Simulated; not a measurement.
Single-point calculation, with input and output: CH$_{2}$SZn

System: CH$_{2}$SZn.
Method: RKS wB97/def2-SVP.

The geometry comes from this level: PBE0-D4/def2-TZVP. Figures and captions count atoms from 1; the log counts them from 0 in places.

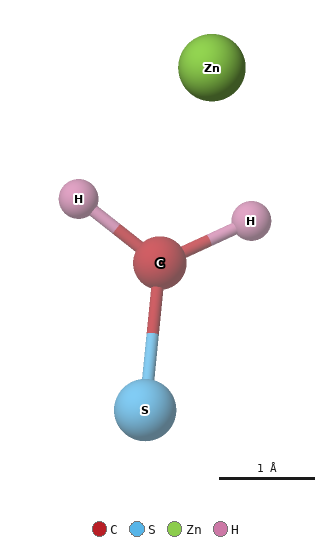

*The input geometry (ball-and-stick view, seen at an oblique angle). Sticks mark near contacts.*

Bond lengths as drawn: C–H 1.09 Å and C–S 1.60 Å.

### The input
```yaml
crystal:
  periodic: [false, false, false]
  atoms:
    - {symbol: C, position_ang: [0.437436, -0.205592, 0.426182]}
    - {symbol: S, position_ang: [1.329061, 1.064842, 0.823721]}
    - {symbol: Zn, position_ang: [-1.956884, 0.414967, -1.870693]}
    - {symbol: H, position_ang: [0.714207, -0.879784, -0.385022]}
    - {symbol: H, position_ang: [-0.473920, -0.468133, 0.964413]}
basis:
  gaussian: {orbitals: def2-SVP, fitting: {mean_field: def2-universal-jkfit}}
hamiltonian: {xc: {name: wB97}, pseudopotentials: {relativity: scalar}}
output: {forces: true}
```

Command:
```bash
dft run in.yaml --threads 2 --pin off --events-out ev --progress --plain --max-ram 4352MiB
```

### Output
```
Functional definition: wB97
  name "wB97"
  cite "Chai & Head-Gordon, J. Chem. Phys. 128, 084106 (2008) doi:10.1063/1.2834918"
  cite "Becke, J. Chem. Phys. 107, 8554 (1997) doi:10.1063/1.475007"
  parameter omega = 0.4/bohr
  parameter cx1 = 1.13116
  parameter cx2 = -2.74915
  parameter cx3 = 12.0900
  parameter cx4 = -5.71642
  parameter css1 = -2.55352
  parameter css2 = 11.8926
  parameter css3 = -26.9452
  parameter css4 = 17.0927
  parameter cos1 = 3.99051
  parameter cos2 = -17.0066
  parameter cos3 = 1.07292
  parameter cos4 = 8.88211
  # The coefficients of nought are those of the uniform gas.
  exchange = spin_sum(e_x_unif_sr(omega)*poly(b97_u_x, 1, cx1, cx2, cx3, cx4)) + exact_x_lr(omega)
  correlation = spin_sum(e_c_pw_same_spin*poly(b97_u_same, 1, css1, css2, css3, css4))
      + integral(e_c_pw_opposite_spin*poly(b97_u_opposite, 1, cos1, cos2, cos3, cos4))
503 factors; integrals over basis functions are off by at most 2.4e-1 eV
503 factors; integrals over basis functions are off by at most 1.4e-6 eV
mean field evaluation 1: about -60699.9732 eV, gradient 1.4e1 eV
mean field evaluation 2: about -60700.2442 eV, gradient 1.2e1 eV
mean field evaluation 4: about -60700.4242 eV, gradient 4.8e-1 eV
mean field evaluation 8: about -60700.4251 eV, gradient 2.2e-2 eV
mean field -60700.42510728 eV, -2230.6994784665 hartree, gradient 3.0e-5 eV, S^2 0.000000; 0 other end points of the search recorded, 0 dependent functions left out
the calculation of the forces begins
reference -60700.42509706 eV, -2230.6994780911 hartree; 27, 27 occupied and 46, 46 virtual orbitals, 503 factors
Total energy: -60700.42509706 eV, -2230.6994780911 hartree
Relativity: scalar
Atom 0 at     0.437436    -0.205592     0.426182 Å, force     0.344519     0.492039     0.153507 eV/Å
Atom 1 at     1.329061     1.064842     0.823721 Å, force    -0.084789    -0.113701    -0.040112 eV/Å
Atom 2 at    -1.956884     0.414967    -1.870693 Å, force     0.021382    -0.008898     0.021530 eV/Å
Atom 3 at     0.714207    -0.879784    -0.385022 Å, force     0.099320    -0.267774    -0.339852 eV/Å
Atom 4 at    -0.473920    -0.468133     0.964413 Å, force    -0.380431    -0.101666     0.204927 eV/Å
Dipole moment:    -0.209951    -0.274955    -0.100981 e Å
```

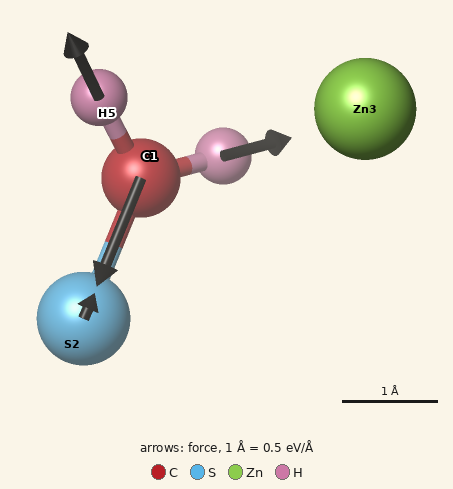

*Forces on the atoms as black arrows (ball-and-stick view, seen at a tilt; atoms are numbered from 1 in the order of the input); the smallest are left out.*

The largest act on C1 (0.62 eV/Å); H4, H5 (0.44 eV/Å). The geometry is not a stationary point of this energy.

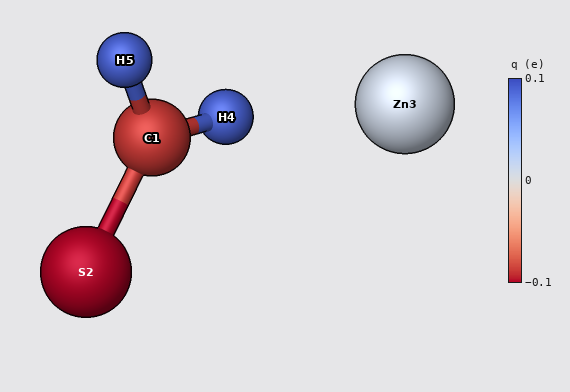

*Mulliken charges, as the colour of each atom (ball-and-stick view, seen at a tilt; atoms are numbered from 1 in the order of the input).*

By element: C −0.09, S −0.10, Zn +0.01 and H +0.09 e.

### Results in brief

- outcome: converged
- total energy: −60700.4251 eV
- SCF solution under orbital rotations: stable
- largest force (length of the vector): 0.620 eV/Å
- dipole moment: 1.73 D
- hardware: 2 threads of Intel Xeon, 15 GiB of memory available, shared host
- wall time: 1.8 s (CPU time 3.3 s)
- peak memory: 0.18 GiB
